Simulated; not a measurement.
C₄H₂F₈: single-point calculation

C₄H₂F₈, multiplicity 3, computed with UKS SPW92/pcseg-2.

Some settings of this run were made unusual or wrong on purpose. The geometry comes from this level: PBE0-D4/def2-TZVP.

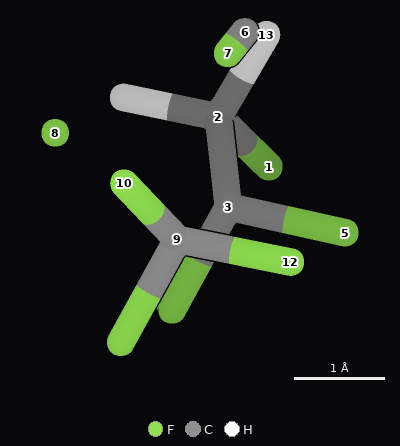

Figure 1. The structure (stick view, seen at an oblique angle; atoms are numbered from 1 in the order of the input). Sticks are drawn by distance; a stretched bond gets none, so the picture shows separate pieces.

Input:
```yaml
crystal:
  periodic: [false, false, false]
  atoms:
    - {symbol: F, position_ang: [-1.597944, 0.946067, 2.414751]}
    - {symbol: C, position_ang: [-0.407297, 0.757865, 1.774452]}
    - {symbol: C, position_ang: [-0.683088, 0.129736, 0.418068]}
    - {symbol: F, position_ang: [-1.326097, -1.041971, 0.575731]}
    - {symbol: F, position_ang: [-1.471012, 0.940033, -0.313129]}
    - {symbol: C, position_ang: [1.320901, 1.348194, -0.452378]}
    - {symbol: F, position_ang: [1.270901, 1.048194, -0.502378]}
    - {symbol: F, position_ang: [1.400231, -0.948538, 0.368172]}
    - {symbol: C, position_ang: [0.484984, -0.749305, -1.774678]}
    - {symbol: F, position_ang: [1.698744, -0.909774, -2.289927]}
    - {symbol: F, position_ang: [-0.107805, -1.931777, -1.710127]}
    - {symbol: F, position_ang: [-0.212410, 0.044409, -2.572991]}
    - {symbol: H, position_ang: [0.087736, 1.721276, 1.636923]}
    - {symbol: H, position_ang: [0.221664, 0.089142, 2.365712]}
basis:
  gaussian: {orbitals: pcseg-2}
magnetization: {spin_polarized: true, initial_magnetization: 2}
hamiltonian: {xc: {name: SPW92}}
```

Hardware: 4 CPU threads, shared host.

Run as:
```bash
dft run in.yaml --threads 4 --pin off --events-out ev --progress --plain --max-ram 46080MiB --backend cuda --devices 0, --max-vram 37GiB
```

The program's output:
```
Functional definition: SPW92
  name "SPW92"
  cite "Dirac, Proc. Camb. Phil. Soc. 26, 376 (1930) doi:10.1017/S0305004100016108"
  cite "Slater, Phys. Rev. 81, 385 (1951) doi:10.1103/PhysRev.81.385"
  cite "Perdew & Wang, Phys. Rev. B 45, 13244 (1992) doi:10.1103/PhysRevB.45.13244"
  exchange = slater_x
  correlation = pw_c
1984 factors; their error is unknown
mean field evaluation 1: about -25152.4394 eV, gradient 9.5e1 eV
mean field evaluation 2: about -24883.5274 eV, gradient 2.0e2 eV
mean field evaluation 4: about -25173.4508 eV, gradient 1.8e1 eV
mean field evaluation 8: about -25175.1895 eV, gradient 4.0e0 eV
mean field evaluation 16: about -25175.1547 eV, gradient 9.6e-2 eV
mean field evaluation 32: about -25173.4168 eV, gradient 8.3e0 eV
a density is far from that of the atoms, so the factors are made again for it
2471 factors; integrals over basis functions are off by at most 9.9e-4 eV
mean field evaluation 64: about -25175.1545 eV, gradient 2.0e-5 eV
mean field -25175.15451518 eV, -925.1698641001 hartree, gradient 2.0e-5 eV, S^2 2.002706; 0 other end points of the search recorded, 0 dependent functions left out
reference -25175.15455473 eV, -925.1698655538 hartree; 50, 48 occupied and 338, 340 virtual orbitals, 2471 factors
Total energy: -25175.15455473 eV, -925.1698655538 hartree
```

What the run reported:

| quantity | value |
| --- | --- |
| outcome | converged |
| total energy | −25175.1546 eV |
| ⟨S²⟩ | 2.003 |
| SCF solution under orbital rotations | stable |
| wall time | 8 s (CPU time 12 s) |
| peak memory | 1 GiB |

Diagnosis:

This input holds a deliberate fault: two atoms are placed far too close. The program still converged, but the numbers can't be taken as results for the intended system.

Hardware: one NVIDIA H100 GPU, with 4 threads of AMD EPYC 7R13. The machine and GPU were shared, and the program was a development build.
